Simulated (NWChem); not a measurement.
# SVWN5/cc-pVDZ run of H2S (hydrogen sulfide)

What is the vertical ionisation energy of H2S (hydrogen sulfide) at SVWN5/cc-pVDZ? 

Program for the calculation: NWChem 7.3.0.

4 further runs of the same task are left out: 4 set aside as unsound or not needed.

**The experiment to reproduce.**

From NIST CCCBDB, for the gas: vertical ionisation energy 10.5 eV; dipole moment 0.97 D.

The results are compared with them further down.

## Step 1: Starting point

H2S has 3 atoms, charge 0, and is taken as a singlet. As SMILES, `S`. The coordinates come from a PBE0-D4/def2-TZVP relaxation.

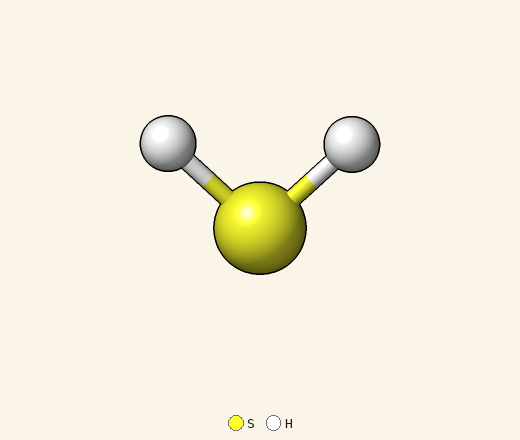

The structure, seen from a chosen angle (sulfur yellow, hydrogen white).

## Step 2: A single-point energy at SVWN5/cc-pVDZ

mymol.nw

```
start mymol
title "H2S SVWN5"
memory 2200 mb

geometry noautosym nocenter noautoz
 S        0.495500      -0.280600       0.243900
 H        0.097900       0.997700       0.162400
 H       -0.593400      -0.717100      -0.406300
end

basis spherical bse
 S library cc-pVDZ
 H library cc-pVDZ
end

dft
 xc slater vwn_5
 grid lebedev 150 18
 convergence energy 1e-08
 iterations 100
 mulliken
 noprint "final vectors analysis"
end

task dft energy
```

The run is started by

```console
$ nwchem mymol.nw > mymol.out
```

The log of the run:

```text
[...]
          Wavefunction type:  closed shell.
          No. of atoms     :     3
          No. of electrons :    18
[...]
          Charge           :     0
          Spin multiplicity:     1
[...]
          AO basis - number of functions:    28
[...]
              XC Information
              --------------
                        Slater Exchange Functional  1.000 local
                      VWN V Correlation Functional  1.000 local
[...]
 d= 0,ls=0.0,diis     1   -397.9753395535 -4.11D+02  1.43D-02  2.24D-01     1.2
[...]
 d= 0,ls=0.0,diis     7   -397.9918300053 -5.63D-09  2.24D-07  5.88D-11     3.3
         Total DFT energy =     -397.991830005300
      One electron energy =     -576.718209996016
           Coulomb energy =      190.818453139491
    Exchange-Corr. energy =      -24.991153561996
 Nuclear repulsion energy =       12.899080413221
[...]
      Total Density - Mulliken Population Analysis
     ---------------------------------------------
    Atom       Charge   Shell Charges
 -----------   ------   -------------------------------------------------------
    1 S   16    16.23   2.00  2.04  0.94  0.85  6.01  2.38  1.96  0.05
    2 H    1     0.89   0.67  0.18  0.03
    3 H    1     0.89   0.67  0.18  0.03
[...]
```

It took 3.9 s on 1 thread of Intel Xeon Platinum 8488C (Sapphire Rapids), shared host; peak memory 0.12 GiB.

## Step 3: The doublet cation at the same level

h2s.nw

```
start h2s
memory stack 880 mb heap 220 mb global 1100 mb
charge 1

geometry noautosym nocenter noautoz
S      0.495500    -0.280600     0.243900
H      0.097900     0.997700     0.162400
H     -0.593400    -0.717100    -0.406300
end

basis "ao basis" spherical bse
* library cc-pVDZ
end

dft
xc slater vwn_5
mult 2
grid lebedev 150 18
convergence energy 1e-08
iterations 100
mulliken
noprint "final vectors analysis"
end

task dft
```

The run is started by

```console
$ nwchem h2s.nw > h2s.out
```

The log of the run:

```text
[...]
          Wavefunction type:  spin polarized.
          No. of atoms     :     3
          No. of electrons :    17
[...]
          Charge           :     1
          Spin multiplicity:     2
[...]
          AO basis - number of functions:    28
[...]
              XC Information
              --------------
                        Slater Exchange Functional  1.000 local
                      VWN V Correlation Functional  1.000 local
[...]
 d= 0,ls=0.0,diis     1   -397.4830802245 -4.10D+02  2.38D-02  3.83D-01     0.7
[...]
 d= 0,ls=0.0,diis     8   -397.6054176778 -4.27D-10  4.60D-07  7.89D-11     3.4
[...]
         Total DFT energy =     -397.605417677775
      One electron energy =     -569.956742545866
           Coulomb energy =      184.132738109920
    Exchange-Corr. energy =      -24.680493655050
 Nuclear repulsion energy =       12.899080413221
[...]
      Total Density - Mulliken Population Analysis
     ---------------------------------------------
    Atom       Charge   Shell Charges
 -----------   ------   -------------------------------------------------------
    1 S   16    15.50   2.00  2.04  1.05  0.78  6.01  2.26  1.30  0.06
    2 H    1     0.75   0.65  0.08  0.03
    3 H    1     0.75   0.65  0.08  0.03
[...]
      <S2> =      0.7518 (Exact =     0.7500)
[...]
```

Run time: 4.2 s. Hardware: 1 thread of Intel Xeon Platinum 8488C (Sapphire Rapids), shared host; peak memory 0.12 GiB.

## Step 4: Outcome

At SVWN5/cc-pVDZ:

| quantity | value |
| --- | --- |
| singlet H2S: total energy | -397.99183 Eh |
| singlet H2S: dipole moment | 1.35 D |
| doublet cation: total energy | -397.60542 Eh |
| doublet cation: ⟨S²⟩ | 0.752 |
| vertical ionisation energy (to the doublet cation) | 10.515 eV |

The vertical ionisation energy comes to 10.51 eV (242 kcal/mol). The measured vertical value is 10.50 eV (NIST CCCBDB): this level is 0.01 eV (0.1 %) too high. At SVWN5/cc-pVDZ: Experiment gives 0.97 D for the dipole moment (NIST CCCBDB), so the computed value is 0.38 D (39 %) too high.
